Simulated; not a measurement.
## Molecular dynamics of GaBN2H6S (part 1 of 2)

GaBN2H6S, computed with RKS BLYP-d4/def2-SVP.

The geometry comes from this level: PBE0-D4/def2-TZVP. Figures and captions count atoms from 1; the log counts them from 0 in places.

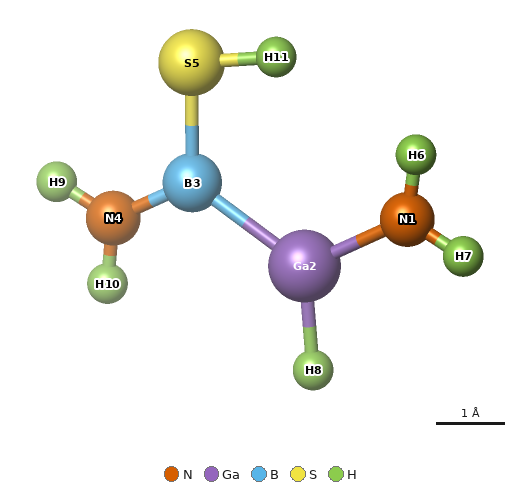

Figure 1. The starting structure (ball-and-stick view, seen at a tilt; atoms are numbered from 1 in the order of the input). Sticks mark near contacts. Bond lengths as drawn: B–Ga 2.09 Å, B–N 1.40 Å, B–S 1.82 Å, Ga–H 1.58 Å, Ga–N 1.82 Å, H–N 1.00 to 1.01 Å and H–S 1.34 Å.

### Key numbers

| quantity | value |
| --- | --- |
| outcome | finished |
| mean temperature over the second half | 467 K |
| trajectory | 20 steps, 10 fs |
| ensemble | nvt_nose_hoover |
| temperature in the input | 700 K |
| time step | 0.5 fs |
| potential energy (last step) | −66957.2392 eV |
| mean-field energy (last step) | −66956.6613 eV |
| dispersion energy (last step) | −0.5780 eV |
| SCF solution under orbital rotations (last step) | stable |
| largest force (length of the vector) (last step) | 2.467 eV/Å |
| dipole moment (last step) | 1.03 D |
| hardware | 4 threads of Arm Neoverse V1, 23 GiB of memory available, shared host |
| wall time | 32 s (CPU time 2 min) |
| peak memory | 0.18 GiB |

### Remarks

So short a trajectory is not equilibrated. The temperature stays far from the 700 K of the thermostat over the second half: the run isn't equilibrated.

### Input
```yaml
crystal:
  periodic: [false, false, false]
  atoms:
    - {symbol: N, position_ang: [-0.870621, 2.145143, -0.347387]}
    - {symbol: Ga, position_ang: [0.296679, 0.803364, -0.743466]}
    - {symbol: B, position_ang: [0.229756, -0.989582, 0.328817]}
    - {symbol: N, position_ang: [1.127294, -2.017703, 0.034028]}
    - {symbol: S, position_ang: [-0.968649, -1.297669, 1.666267]}
    - {symbol: H, position_ang: [-1.576082, 2.112235, 0.368809]}
    - {symbol: H, position_ang: [-0.883387, 3.027996, -0.829618]}
    - {symbol: H, position_ang: [1.277318, 1.178088, -1.919421]}
    - {symbol: H, position_ang: [1.149724, -2.905716, 0.511071]}
    - {symbol: H, position_ang: [1.822011, -1.936065, -0.687433]}
    - {symbol: H, position_ang: [-1.604032, -0.120081, 1.618343]}
basis:
  gaussian: {orbitals: def2-SVP}
hamiltonian: {xc: {name: BLYP}, dispersion: d4}
md: {timestep: 0.5 fs, n_steps: 20, ensemble: nvt_nose_hoover, temperature: 700, initial_velocities: maxwell_boltzmann, seed: 866}
```

Launch command:
```bash
dft run in.yaml --threads 4 --pin off --events-out ev --progress --plain --max-ram 10444MiB
```

### Log
```
Functional definition: BLYP
  name "BLYP"
  cite "Becke, Phys. Rev. A 38, 3098 (1988) doi:10.1103/PhysRevA.38.3098"
  cite "Lee, Yang & Parr, Phys. Rev. B 37, 785 (1988) doi:10.1103/PhysRevB.37.785"
  parameter beta = 0.0042
  parameter a = 0.04918
  parameter b = 0.132
  parameter c = 0.2533
  parameter d = 0.349
  exchange = b88_x(beta = beta)
  correlation = lyp_c(a = a, b = b, c = c, d = d)
1406 factors; their error is unknown
mean field evaluation 1: about -66937.8456 eV, gradient 9.8e1 eV
mean field evaluation 2: about -66858.5075 eV, gradient 1.8e2 eV
mean field evaluation 4: about -66955.4958 eV, gradient 2.4e1 eV
mean field evaluation 8: about -66956.9462 eV, gradient 2.2e-1 eV
mean field evaluation 16: about -66956.8769 eV, gradient 1.8e-3 eV
mean field -66956.87692457 eV, -2460.6198419768 hartree, gradient 1.3e-5 eV, S^2 0.000000; 0 other end points of the search recorded, 0 dependent functions left out
the calculation of the forces begins
reference -66956.87729714 eV, -2460.6198556686 hartree; 36, 36 occupied and 86, 86 virtual orbitals, 1406 factors
md step     0: t =     0.00 fs  T =   700.0 K  F+E_penalty+E_count = -66957.45053354 eV  E_kin = 0.814338 eV  conserved = -66956.63619555 eV  (30 SCF iters)
these checks for a lower state are left out or cut short: starts, cluster_reference, orbital_swaps, neighbouring_geometries, increment
1406 factors; their error is unknown
mean field -66956.83681330 eV, -2460.6183679148 hartree, gradient 2.3e-5 eV, S^2 0.000000; 0 other end points of the search recorded, 0 dependent functions left out
[... from here on the field's lines of each further geometry are left out, up to the last ...]
md step     1: t =     0.50 fs  T =   666.9 K  F+E_penalty+E_count = -66957.41145906 eV  E_kin = 0.775856 eV  conserved = -66956.63560290 eV  (31 SCF iters, 3 dispersion substeps)
md step     2: t =     1.00 fs  T =   599.6 K  F+E_penalty+E_count = -66957.33079496 eV  E_kin = 0.697483 eV  conserved = -66956.63331470 eV  (31 SCF iters, 3 dispersion substeps)
md step     3: t =     1.50 fs  T =   527.9 K  F+E_penalty+E_count = -66957.24481828 eV  E_kin = 0.614147 eV  conserved = -66956.63067990 eV  (32 SCF iters, 3 dispersion substeps)
md step     4: t =     2.00 fs  T =   484.7 K  F+E_penalty+E_count = -66957.19363378 eV  E_kin = 0.563928 eV  conserved = -66956.62972820 eV  (31 SCF iters, 3 dispersion substeps)
md step     5: t =     2.50 fs  T =   482.2 K  F+E_penalty+E_count = -66957.19191996 eV  E_kin = 0.560936 eV  conserved = -66956.63102674 eV  (31 SCF iters, 3 dispersion substeps)
md step     6: t =     3.00 fs  T =   505.2 K  F+E_penalty+E_count = -66957.22072229 eV  E_kin = 0.587709 eV  conserved = -66956.63308654 eV  (31 SCF iters, 3 dispersion substeps)
md step     7: t =     3.50 fs  T =   527.8 K  F+E_penalty+E_count = -66957.24817101 eV  E_kin = 0.614003 eV  conserved = -66956.63428152 eV  (31 SCF iters, 3 dispersion substeps)
md step     8: t =     4.00 fs  T =   532.5 K  F+E_penalty+E_count = -66957.25355258 eV  E_kin = 0.619432 eV  conserved = -66956.63428221 eV  (31 SCF iters, 3 dispersion substeps)
md step     9: t =     4.50 fs  T =   516.2 K  F+E_penalty+E_count = -66957.23388279 eV  E_kin = 0.600458 eV  conserved = -66956.63364171 eV  (30 SCF iters, 3 dispersion substeps)
md step    10: t =     5.00 fs  T =   485.1 K  F+E_penalty+E_count = -66957.19700087 eV  E_kin = 0.564371 eV  conserved = -66956.63290783 eV  (30 SCF iters, 3 dispersion substeps)
md step    11: t =     5.50 fs  T =   448.4 K  F+E_penalty+E_count = -66957.15356166 eV  E_kin = 0.521639 eV  conserved = -66956.63226556 eV  (30 SCF iters, 3 dispersion substeps)
md step    12: t =     6.00 fs  T =   414.8 K  F+E_penalty+E_count = -66957.11376662 eV  E_kin = 0.482524 eV  conserved = -66956.63165494 eV  (32 SCF iters, 3 dispersion substeps)
md step    13: t =     6.50 fs  T =   392.9 K  F+E_penalty+E_count = -66957.08760429 eV  E_kin = 0.457041 eV  conserved = -66956.63105014 eV  (32 SCF iters, 3 dispersion substeps)
md step    14: t =     7.00 fs  T =   390.7 K  F+E_penalty+E_count = -66957.08464746 eV  E_kin = 0.454555 eV  conserved = -66956.63066056 eV  (32 SCF iters, 3 dispersion substeps)
md step    15: t =     7.50 fs  T =   413.0 K  F+E_penalty+E_count = -66957.11064350 eV  E_kin = 0.480453 eV  conserved = -66956.63085384 eV  (33 SCF iters, 3 dispersion substeps)
md step    16: t =     8.00 fs  T =   456.5 K  F+E_penalty+E_count = -66957.16212891 eV  E_kin = 0.531068 eV  conserved = -66956.63183603 eV  (32 SCF iters, 3 dispersion substeps)
md step    17: t =     8.50 fs  T =   508.2 K  F+E_penalty+E_count = -66957.22365703 eV  E_kin = 0.591155 eV  conserved = -66956.63341204 eV  (32 SCF iters, 3 dispersion substeps)
md step    18: t =     9.00 fs  T =   547.7 K  F+E_penalty+E_count = -66957.27109051 eV  E_kin = 0.637118 eV  conserved = -66956.63503837 eV  (31 SCF iters, 3 dispersion substeps)
md step    19: t =     9.50 fs  T =   554.9 K  F+E_penalty+E_count = -66957.28032822 eV  E_kin = 0.645578 eV  conserved = -66956.63598600 eV  (31 SCF iters, 3 dispersion substeps)
the calculation of the forces begins
reference -66956.66125094 eV, -2460.6119161169 hartree; 36, 36 occupied and 86, 86 virtual orbitals, 1406 factors
1406 factors; their error is unknown
mean field evaluation 192: about -66956.7301 eV, gradient 2.9e-1 eV
mean field -66956.66087801 eV, -2460.6119024120 hartree, gradient 2.4e-5 eV, S^2 0.000000; 1 other end points of the search recorded, 0 dependent functions left out
the calculation of the forces begins
reference -66956.66125094 eV, -2460.6119161169 hartree; 36, 36 occupied and 86, 86 virtual orbitals, 1406 factors
md step    20: t =    10.00 fs  T =   519.8 K  F+E_penalty+E_count = -66957.23885376 eV  E_kin = 0.604752 eV  conserved = -66956.63550945 eV  (31 SCF iters, 3 dispersion substeps)
```

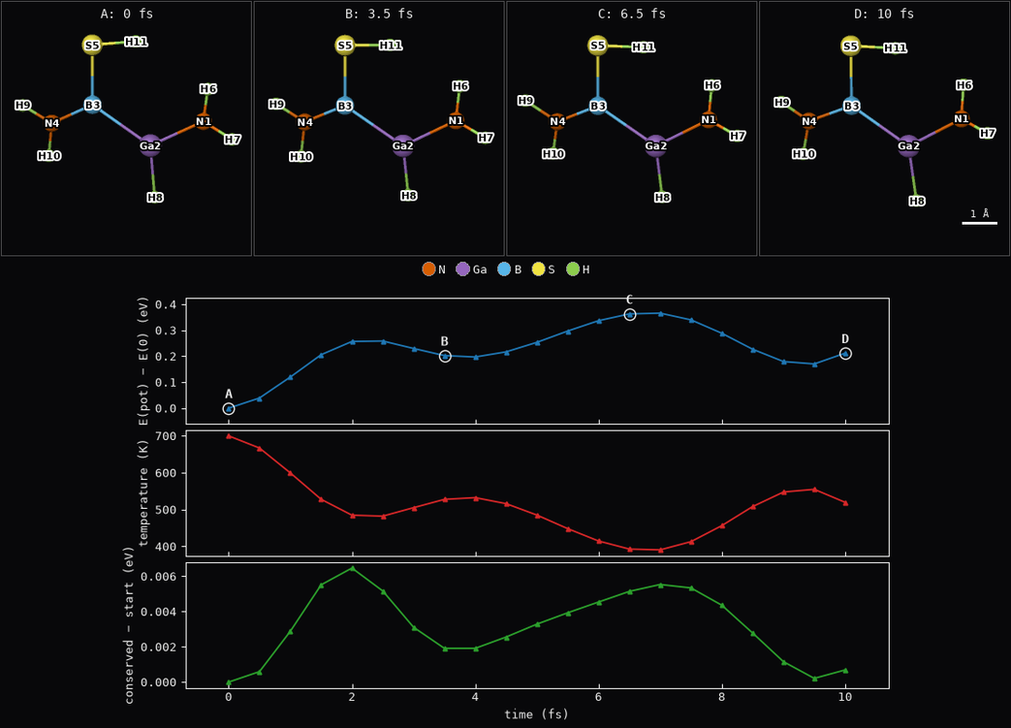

Figure 2. Frames of the molecular dynamics (ball-and-stick, seen at a tilt) above the curves, on which the letters mark them. The trajectory kept here has 21 frames over 10 fs. The temperature starts at 700 K, ranges from 391 to 700 K and averages 467 K over the second half. The potential energy ends 0.212 eV above its first value. The conserved quantity stays within 0.0065 eV. After an unweighted best fit of the last frame on the first, the root-mean-square displacement is 0.19 Å, and H7 has moved furthest (0.38 Å).

```
Total energy: -66957.23922669 eV, -2460.6331563339 hartree
Atom 0 at    -0.911430     2.144027    -0.264989 Å, force     0.638600    -1.330753    -0.224565 eV/Å
Atom 1 at     0.304086     0.800048    -0.765506 Å, force     0.139187     0.948968    -0.672676 eV/Å
Atom 2 at     0.218315    -0.991341     0.265410 Å, force    -0.346099    -0.236849     0.542300 eV/Å
Atom 3 at     1.110201    -2.041700     0.113497 Å, force     1.210319     0.967574    -1.919251 eV/Å
Atom 4 at    -0.957242    -1.280499     1.652098 Å, force    -0.277955     0.361710    -0.060314 eV/Å
Atom 5 at    -1.708376     1.911795     0.311459 Å, force    -0.441218    -0.027560     0.441343 eV/Å
Atom 6 at    -0.835154     3.137899    -0.375463 Å, force     0.100599     0.847165    -0.320958 eV/Å
Atom 7 at     1.310518     1.303654    -1.978425 Å, force    -0.364360    -0.191990     0.593572 eV/Å
Atom 8 at     1.121988    -2.842759     0.688790 Å, force     0.061152    -1.462193     0.960251 eV/Å
Atom 9 at     1.854607    -2.030502    -0.599179 Å, force    -0.245488    -0.111246     0.282859 eV/Å
Atom 10 at    -1.505843    -0.072536     1.420439 Å, force    -0.474738     0.235173     0.377438 eV/Å
Dipole moment:     0.116112    -0.168601     0.065425 e Å
```

### Trajectory as extended XYZ (Å, eV, eV/Å), 21 frames, from step=0 to step=20
```
11
Properties=species:S:1:pos:R:3:forces:R:3 step=0 time_fs=0.0 energy=-66957.45053 temperature=700.0
N    -0.8706    2.1451   -0.3474    0.2511  -0.2635  -0.1014
Ga    0.2967    0.8034   -0.7435    0.2466  -0.4056  -0.0150
B     0.2298   -0.9896    0.3288   -0.1015   0.3674  -0.1096
N     1.1273   -2.0177    0.0340   -0.1041   0.1733   0.0051
S    -0.9686   -1.2977    1.6663   -0.0878  -0.5078   0.3724
H    -1.5761    2.1122    0.3688   -0.5388  -0.0047   0.5357
H    -0.8834    3.0280   -0.8296   -0.0393   0.6794  -0.3427
H     1.2773    1.1781   -1.9194    0.1048   0.0934  -0.1559
H     1.1497   -2.9057    0.5111    0.0407  -0.6299   0.3139
H     1.8220   -1.9361   -0.6874    0.4955   0.0286  -0.4972
H    -1.6040   -0.1201    1.6183   -0.2673   0.4694  -0.0053
11
Properties=species:S:1:pos:R:3:forces:R:3 step=1 time_fs=0.5 energy=-66957.41146 temperature=666.9
N    -0.8721    2.1447   -0.3437    0.1114  -0.3059   0.0543
Ga    0.2972    0.8033   -0.7447    0.0933  -0.4255   0.1344
B     0.2319   -0.9925    0.3247   -0.3302   0.5967  -0.0166
N     1.1234   -2.0183    0.0405    0.6181   1.2514  -1.3144
S    -0.9678   -1.2971    1.6655   -0.1201  -0.4022   0.3427
H    -1.5873    2.1003    0.3688   -0.3871  -0.0039   0.3889
H    -0.8808    3.0385   -0.8057   -0.0270   0.6731  -0.3474
H     1.2668    1.1783   -1.9089    0.2435   0.1480  -0.3097
H     1.1455   -2.8786    0.5100    0.0887  -1.8830   0.9846
H     1.8308   -1.9357   -0.6929   -0.0399  -0.0479   0.0652
H    -1.5969   -0.1139    1.6036   -0.2507   0.3992   0.0182
11
Properties=species:S:1:pos:R:3:forces:R:3 step=2 time_fs=1.0 energy=-66957.33080 temperature=599.6
N    -0.8736    2.1443   -0.3400   -0.0719  -0.2595   0.1982
Ga    0.2976    0.8032   -0.7459   -0.0577  -0.4459   0.2821
B     0.2340   -0.9953    0.3205   -0.5602   0.8250   0.0752
N     1.1196   -2.0188    0.0468    1.2658   2.2537  -2.5372
S    -0.9670   -1.2965    1.6647   -0.1673  -0.2666   0.3094
H    -1.5995    2.0883    0.3697   -0.1904   0.0085   0.2013
H    -0.8784    3.0507   -0.7826   -0.0169   0.5670  -0.3000
H     1.2570    1.1788   -1.8991    0.3812   0.2033  -0.4625
H     1.1416   -2.8559    0.5113    0.1404  -3.0634   1.6332
H     1.8394   -1.9354   -0.6982   -0.5037  -0.1213   0.5552
H    -1.5904   -0.1068    1.5888   -0.2192   0.2991   0.0451
11
Properties=species:S:1:pos:R:3:forces:R:3 step=3 time_fs=1.5 energy=-66957.24482 temperature=527.9
N    -0.8751    2.1438   -0.3362   -0.2720  -0.1360   0.3172
Ga    0.2981    0.8031   -0.7471   -0.2004  -0.4636   0.4208
B     0.2359   -0.9979    0.3164   -0.7900   1.0485   0.1670
N     1.1160   -2.0188    0.0526    1.8149   2.8651  -3.4539
S    -0.9662   -1.2960    1.6640   -0.2250  -0.1087   0.2721
H    -1.6121    2.0763    0.3711    0.0257   0.0315   0.0004
H    -0.8759    3.0641   -0.7602   -0.0101   0.3738  -0.2151
H     1.2480    1.1798   -1.8904    0.5113   0.2567  -0.6067
H     1.1379   -2.8406    0.5165    0.1844  -3.8585   2.0857
H     1.8469   -1.9354   -0.7021   -0.8612  -0.1860   0.9366
H    -1.5845   -0.0990    1.5742   -0.1775   0.1771   0.0759
11
Properties=species:S:1:pos:R:3:forces:R:3 step=4 time_fs=2.0 energy=-66957.19363 temperature=484.7
N    -0.8766    2.1433   -0.3324   -0.4635   0.0413   0.4053
Ga    0.2986    0.8030   -0.7484   -0.3285  -0.4748   0.5422
B     0.2377   -1.0003    0.3123   -1.0182   1.2629   0.2599
N     1.1127   -2.0183    0.0578    2.2646   2.8168  -3.8921
S    -0.9654   -1.2955    1.6633   -0.2880   0.0627   0.2307
H    -1.6247    2.0645    0.3725    0.2367   0.0619  -0.1896
H    -0.8735    3.0785   -0.7384   -0.0068   0.1195  -0.1115
H     1.2402    1.1814   -1.8831    0.6266   0.3055  -0.7337
H     1.1347   -2.8345    0.5267    0.2089  -3.9998   2.1813
H     1.8523   -1.9358   -0.7039   -1.1012  -0.2383   1.1970
H    -1.5789   -0.0907    1.5598   -0.1307   0.0421   0.1105
```
